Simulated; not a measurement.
# One shape, several levels: C3H6O (propylene oxide)

Wanted: a comparison of 6 runs (HF/def2-SVP, B2PLYP/3-21G, B3LYP/6-31G*, PBE0/def2-SVP, MP2/3-21G, FIC-NEVPT4(SD)(4,3)/pcseg-0) of C3H6O (propylene oxide). 

Program for the calculation: unnamed code.

7 further runs of the same task are left out: 2 for a known fault of the program, 2 that didn't finish, 3 set aside as unsound or not needed.

**Experimental background.**

Propylene oxide is a strained C–C–O ring with a methyl group on one carbon, which makes the molecule a chiral asymmetric top with a hindered threefold rotor.

The overall shape is fixed by the rotational constants, given here in Watson's A-reduction. For the main isotopologue in its first excited torsional state, v₂₄ = 1, millimetre and submillimetre spectra of the vapour at room temperature give A = 18014.52121 ± 0.00033, B = 6670.114709 ± 0.000091 and C = 5944.996211 ± 0.000098 MHz with the ERHAM program [2]. An XIAM fit shifts B up and C down by about 0.7 MHz each [2], far more than the fit errors.

With the ring CH₂ group deuterated (CH₃CHCD₂O), millimetre-wave spectra of the racemic gas give ground-state values of A = 15916.94408 ± 0.00033, B = 6246.89029 ± 0.00057 and C = 5545.60017 ± 0.00058 MHz from an XIAM fit [1]. Both sets include vibrational averaging, which typically lowers such constants by up to about 1 % from those of the equilibrium structure.

The methyl group turns against a barrier V₃ derived from torsional splittings. For the main isotopologue, earlier work quoted in the papers gives 895 ± 5 cm⁻¹ [1] and, for the ground state, 892.71 ± 0.58 cm⁻¹ [1, 2]. The first excited torsional state gives 894.508 ± 0.026 cm⁻¹ in an XIAM fit with the reduced rotational constant F₀ fixed [2], and 898.661 ± 0.089 cm⁻¹ in a quoted analysis [1]. The deuterated species gives 882.8 ± 1.7 cm⁻¹ with that constant fitted, which directly affects V₃ [1]. Since the Born–Oppenheimer potential is the same for both isotopologues, the lower value must reflect the effective model or vibrational averaging, not a different electronic barrier.

The polar ring gives dipole components of 0.95, 1.67 and 0.56 D along the principal axes a, b and c, quoted from earlier work [2].

Sources

[1] "The Millimeter-Wave Spectrum of Doubly Deuterated Propylene Oxide CH$_3$CHCD$_2$O" (2021, arXiv:2104.08151)
[2] "Deciphering the Rotational Spectrum of the First Excited Torsional State of Propylene Oxide" (2021, arXiv:2105.10248)

This is context; the session makes no direct comparison.

### Step 1. The system as given

C3H6O has 10 atoms, charge 0, and is taken as a singlet. SMILES: `CC1CO1`. The shape is that of a PBE0-D4/def2-TZVP optimisation.

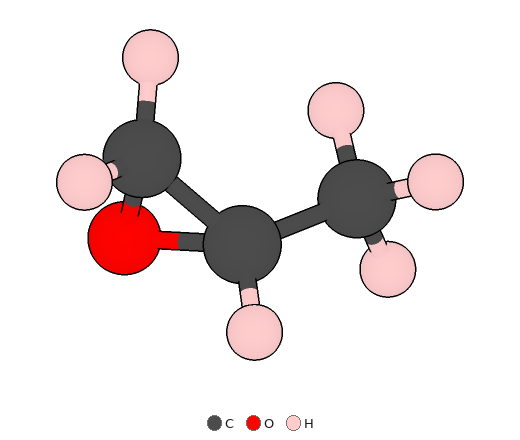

Viewed from a chosen angle; carbon dark grey, oxygen red, hydrogen pink.

### Step 2. Energy and gradient at HF/def2-SVP (run 1)

Contents of job.yaml:

```yaml
crystal:
  periodic: [false, false, false]
  atoms:
    - symbol: C
      position_ang: [0.210800, 0.403200, -1.162600]
    - symbol: C
      position_ang: [0.448800, -0.233800, 0.169000]
    - symbol: C
      position_ang: [-0.546800, -0.202400, 1.234900]
    - symbol: O
      position_ang: [-0.330600, -1.380700, 0.475800]
    - symbol: H
      position_ang: [-0.858600, 0.462700, -1.372600]
    - symbol: H
      position_ang: [0.629100, 1.412900, -1.185300]
    - symbol: H
      position_ang: [0.685000, -0.176600, -1.958300]
    - symbol: H
      position_ang: [1.492600, -0.328400, 0.468200]
    - symbol: H
      position_ang: [-1.496300, 0.297800, 1.056000]
    - symbol: H
      position_ang: [-0.234000, -0.254600, 2.274900]
basis:
  gaussian:
    orbitals: def2-SVP
accuracy: high
output: {forces: true, orbitals: {seedname: orbitals}}
hamiltonian:
  xc: hf
```

The run is started by

```bash
$ dft run job.yaml --threads 1 --pin off --max-ram 2610MiB --events-out events.jsonl --progress --plain --runs-dir runs
```

The program printed, shortened:

```text
Warning: RAYON_NUM_THREADS=1 ignored (pool sized by the plan → 1); use --threads N
Functional definition: HF
  name "HF"
[...]
2123 factors; integrals over basis functions are off by at most 3.4e-9 eV
[...]
mean field -5218.20898624 eV, -191.7656432153 hartree, gradient 2.9e-8 eV, S^2 0.000000; 0 other end points of the search recorded, 0 dependent functions left out
[...]
reference -5218.20898624 eV, -191.7656432153 hartree; 16, 16 occupied and 70, 70 virtual orbitals, 2123 factors
Total energy: -5218.20898624 eV, -191.7656432153 hartree
Atom 0 at     0.210800     0.403200    -1.162600 Å, force    -0.034917     0.079498    -0.261645 eV/Å
Atom 1 at     0.448800    -0.233800     0.169000 Å, force    -0.418004    -0.701420     0.573571 eV/Å
Atom 2 at    -0.546800    -0.202400     1.234900 Å, force     0.220984    -0.584625    -0.501627 eV/Å
Atom 3 at    -0.330600    -1.380700     0.475800 Å, force     0.316117     1.352609     0.236795 eV/Å
Atom 4 at    -0.858600     0.462700    -1.372600 Å, force     0.062555    -0.007153    -0.015144 eV/Å
Atom 5 at     0.629100     1.412900    -1.185300 Å, force    -0.015612    -0.039018     0.006936 eV/Å
Atom 6 at     0.685000    -0.176600    -1.958300 Å, force    -0.030616     0.020430     0.041479 eV/Å
Atom 7 at     1.492600    -0.328400     0.468200 Å, force    -0.102366    -0.017240    -0.062875 eV/Å
Atom 8 at    -1.496300     0.297800     1.056000 Å, force     0.065639    -0.091673     0.073005 eV/Å
Atom 9 at    -0.234000    -0.254600     2.274900 Å, force    -0.063781    -0.011406    -0.090495 eV/Å
Dipole moment:     0.120796     0.478335     0.041528 e Å
```

Wall time 11 s (1 thread of Intel Xeon at 2.50GHz (Skylake/Cascade Lake), shared host); peak memory 0.25 GiB.

### Step 3. Energy and forces at B2PLYP/3-21G (run 2)

Contents of job.yaml:

```yaml
crystal:
  periodic: [false, false, false]
  atoms:
    - {symbol: C, position_ang: [0.210800, 0.403200, -1.162600]}
    - {symbol: C, position_ang: [0.448800, -0.233800, 0.169000]}
    - {symbol: C, position_ang: [-0.546800, -0.202400, 1.234900]}
    - {symbol: O, position_ang: [-0.330600, -1.380700, 0.475800]}
    - {symbol: H, position_ang: [-0.858600, 0.462700, -1.372600]}
    - {symbol: H, position_ang: [0.629100, 1.412900, -1.185300]}
    - {symbol: H, position_ang: [0.685000, -0.176600, -1.958300]}
    - {symbol: H, position_ang: [1.492600, -0.328400, 0.468200]}
    - {symbol: H, position_ang: [-1.496300, 0.297800, 1.056000]}
    - {symbol: H, position_ang: [-0.234000, -0.254600, 2.274900]}
basis:
  gaussian:
    orbitals: 3-21G.json
hamiltonian:
  xc: {name: B2PLYP}
correlation:
  frozen_orbitals: {C: 1, H: 0, O: 1}
accuracy: high
output: {forces: true, orbitals: {seedname: orbitals}}
```

The basis set 3-21G is read from a file made from the Basis Set Exchange's data (not shown).

The run is started by

```bash
$ dft run job.yaml --threads 1 --pin off --max-ram 2610MiB --events-out events.jsonl --progress --plain --runs-dir runs
```

The program printed, shortened:

```text
Warning: RAYON_NUM_THREADS=1 ignored (pool sized by the plan → 1); use --threads N
Functional definition: B2PLYP
  name "B2PLYP"
[...]
1142 factors; integrals over basis functions are off by at most 3.9e-9 eV
[...]
mean field -5214.23499560 eV, -191.6196017530 hartree, gradient 2.7e-8 eV, S^2 0.000000; 0 other end points of the search recorded, 0 dependent functions left out
4 core orbitals not correlated: weight in the atoms' cores, before any rotation towards them, 1.000 or more for the frozen orbitals, at most 0.000 for the correlated occupied ones
reference -5214.23501605 eV, -191.6196025043 hartree; 12, 12 occupied and 32, 32 virtual orbitals, 1142 factors
second order -13.16078745 eV of doubles, -0.00000000 eV of singles
[...]
Total energy: -5217.78842866 eV, -191.7501880091 hartree
Atom 0 at     0.210800     0.403200    -1.162600 Å, force    -0.033218     0.288532    -0.365861 eV/Å
Atom 1 at     0.448800    -0.233800     0.169000 Å, force     2.171355     1.419364    -0.622881 eV/Å
Atom 2 at    -0.546800    -0.202400     1.234900 Å, force    -1.139688     1.864867     1.926933 eV/Å
Atom 3 at    -0.330600    -1.380700     0.475800 Å, force    -0.968815    -3.936779    -0.918008 eV/Å
Atom 4 at    -0.858600     0.462700    -1.372600 Å, force    -0.064049    -0.031869     0.013758 eV/Å
Atom 5 at     0.629100     1.412900    -1.185300 Å, force    -0.000691     0.043459     0.013610 eV/Å
Atom 6 at     0.685000    -0.176600    -1.958300 Å, force    -0.008204    -0.051418    -0.023013 eV/Å
Atom 7 at     1.492600    -0.328400     0.468200 Å, force    -0.039200     0.156259    -0.053881 eV/Å
Atom 8 at    -1.496300     0.297800     1.056000 Å, force     0.103522     0.084966     0.080560 eV/Å
Atom 9 at    -0.234000    -0.254600     2.274900 Å, force    -0.021012     0.162620    -0.051216 eV/Å
Dipole moment:     0.105159     0.424399     0.030143 e Å
```

Run time: 20 s. Hardware: 1 thread of Intel Xeon at 2.50GHz (Skylake/Cascade Lake), shared host; peak memory 0.17 GiB.

Run 3 isn't shown in full; the table further down has it.

### Step 4. Energy and gradient at PBE0/def2-SVP (run 4)

Contents of run.yaml:

```yaml
basis:
  gaussian: {orbitals: def2-SVP}
crystal:
  periodic: [false, false, false]
  atoms:
    - {symbol: C, position_ang: [0.210800, 0.403200, -1.162600]}
    - {symbol: C, position_ang: [0.448800, -0.233800, 0.169000]}
    - {symbol: C, position_ang: [-0.546800, -0.202400, 1.234900]}
    - {symbol: O, position_ang: [-0.330600, -1.380700, 0.475800]}
    - {symbol: H, position_ang: [-0.858600, 0.462700, -1.372600]}
    - {symbol: H, position_ang: [0.629100, 1.412900, -1.185300]}
    - {symbol: H, position_ang: [0.685000, -0.176600, -1.958300]}
    - {symbol: H, position_ang: [1.492600, -0.328400, 0.468200]}
    - {symbol: H, position_ang: [-1.496300, 0.297800, 1.056000]}
    - {symbol: H, position_ang: [-0.234000, -0.254600, 2.274900]}
output: {forces: true, orbitals: {seedname: orbitals}}
hamiltonian: {xc: pbe0}
accuracy: high
```

The run is started by

```bash
$ dft run run.yaml --threads 1 --pin off --max-ram 2610MiB --events-out events.jsonl --progress --plain --runs-dir runs
```

The program printed, shortened:

```text
Warning: RAYON_NUM_THREADS=1 ignored (pool sized by the plan → 1); use --threads N
Functional definition: PBE0
  name "PBE0"
[...]
2123 factors; integrals over basis functions are off by at most 3.4e-9 eV
[...]
mean field -5244.79859479 eV, -192.7427933064 hartree, gradient 5.5e-8 eV, S^2 0.000000; 0 other end points of the search recorded, 0 dependent functions left out
[...]
reference -5244.79859700 eV, -192.7427933875 hartree; 16, 16 occupied and 70, 70 virtual orbitals, 2123 factors
Total energy: -5244.79859700 eV, -192.7427933875 hartree
Atom 0 at     0.210800     0.403200    -1.162600 Å, force     0.056191    -0.048191     0.166513 eV/Å
Atom 1 at     0.448800    -0.233800     0.169000 Å, force    -0.308094    -0.236801    -0.068595 eV/Å
Atom 2 at    -0.546800    -0.202400     1.234900 Å, force     0.096313    -0.389918    -0.266342 eV/Å
Atom 3 at    -0.330600    -1.380700     0.475800 Å, force     0.072312     0.347230     0.050990 eV/Å
Atom 4 at    -0.858600     0.462700    -1.372600 Å, force    -0.275071     0.009999    -0.068847 eV/Å
Atom 5 at     0.629100     1.412900    -1.185300 Å, force     0.107104     0.261878    -0.027800 eV/Å
Atom 6 at     0.685000    -0.176600    -1.958300 Å, force     0.115016    -0.146255    -0.207893 eV/Å
Atom 7 at     1.492600    -0.328400     0.468200 Å, force     0.353232    -0.005571     0.085932 eV/Å
Atom 8 at    -1.496300     0.297800     1.056000 Å, force    -0.312560     0.186462    -0.025420 eV/Å
Atom 9 at    -0.234000    -0.254600     2.274900 Å, force     0.095557     0.021168     0.361462 eV/Å
Dipole moment:     0.100774     0.396926     0.019234 e Å
```

Run time: 19 s. Hardware: 1 thread of Intel Xeon at 2.50GHz (Skylake/Cascade Lake), shared host; peak memory 0.28 GiB.

Run 5 isn't shown in full; the table further down has it.

### Step 5. The energy at FIC-NEVPT4(SD)(4,3)/pcseg-0 (run 6)

Contents of input.yaml:

```yaml
crystal:
  periodic: [false, false, false]
  atoms:
    - symbol: C
      position_ang: [0.210800, 0.403200, -1.162600]
    - symbol: C
      position_ang: [0.448800, -0.233800, 0.169000]
    - symbol: C
      position_ang: [-0.546800, -0.202400, 1.234900]
    - symbol: O
      position_ang: [-0.330600, -1.380700, 0.475800]
    - symbol: H
      position_ang: [-0.858600, 0.462700, -1.372600]
    - symbol: H
      position_ang: [0.629100, 1.412900, -1.185300]
    - symbol: H
      position_ang: [0.685000, -0.176600, -1.958300]
    - symbol: H
      position_ang: [1.492600, -0.328400, 0.468200]
    - symbol: H
      position_ang: [-1.496300, 0.297800, 1.056000]
    - symbol: H
      position_ang: [-0.234000, -0.254600, 2.274900]
basis:
  gaussian:
    orbitals: pcseg-0.json
output: {orbitals: {seedname: orbitals}}
accuracy: high
correlation:
  method: fic_nevpt4_sd
  active_space: {window: {electrons: 4, orbitals: 3}}
  frozen_orbitals: {C: 1, H: 0, O: 1}
```

The basis set pcseg-0 is read from a file made from the Basis Set Exchange's data (not shown).

The run is started by

```bash
$ dft run input.yaml --threads 1 --pin off --max-ram 2610MiB --events-out events.jsonl --progress --plain --runs-dir runs
```

The program printed, shortened:

```text
Warning: RAYON_NUM_THREADS=1 ignored (pool sized by the plan → 1); use --threads N
Functional definition: HF
  name "HF"
[...]
1306 factors; integrals over basis functions are off by at most 3.3e-9 eV
[...]
mean field -5206.09783324 eV, -191.3205665516 hartree, gradient 2.3e-8 eV, S^2 0.000000; 0 other end points of the search recorded, 0 dependent functions left out
reference -5206.09783324 eV, -191.3205665516 hartree; 16, 16 occupied and 32, 32 virtual orbitals, 1306 factors
state -5206.78116610 eV, -191.3456785711 hartree
state -5206.78116610 eV, -191.3456785711 hartree; corrected -5217.83857807 eV, -191.7520309660 hartree
state -5206.77810057 eV, -191.3455659151 hartree
state -5206.77810057 eV, -191.3455659151 hartree; corrected -5217.83429552 eV, -191.7518735851 hartree
state -5206.78116610 eV, -191.3456785711 hartree; corrected -5217.83857807 eV, -191.7520309660 hartree
the orbitals are reached from a further start. From the first start the search ends at -5206.77809543 eV, -191.3455657260 hartree
Total energy: -5217.83857807 eV, -191.7520309660 hartree
```

Wall time 16 s (1 thread of Intel Xeon at 2.50GHz (Skylake/Cascade Lake), shared host); peak memory 0.41 GiB.

### Step 6. Overview of the runs

```
run                               level  frozen core orbitals      task  energy (Eh)  dipole moment (D)  HOMO energy (eV)  LUMO energy (eV)  wall time
  1                         HF/def2-SVP                     –  gradient  -191.765643               2.38            -11.83              5.04       11 s
  2                        B2PLYP/3-21G                     4  gradient  -191.750188               2.11             -8.92              5.11       20 s
  3  B3LYP/6-31G* (spherical functions)                     –  gradient  -193.104405               1.93             -7.14              2.91       16 s
  4                       PBE0/def2-SVP                     –  gradient  -192.742793               1.97             -7.61              2.21       19 s
  5                           MP2/3-21G                     4  gradient  -191.212854               2.12            -11.63              7.48      3.9 s
  6         FIC-NEVPT4(SD)(4,3)/pcseg-0             see input    energy  -191.752031                  –                 –                 –       16 s
```

### Step 7. What came out

```
           quantity          value
run 6: total energy  -191.75203 Eh
```

In words: Over runs 1, 2, 3, 4, 5 the dipole moment (its size) runs from 1.93 D (B3LYP/6-31G*) to 2.38 D (HF/def2-SVP). The two ends differ in method and basis. Over runs 1, 2, 3, 4 the HOMO–LUMO gap runs from 9.82 eV (PBE0/def2-SVP) to 16.87 eV (HF/def2-SVP). Exact exchange widens orbital gaps. Totals of different functionals can't be ranked against each other. All runs together took 86 s, the longest 20 s.
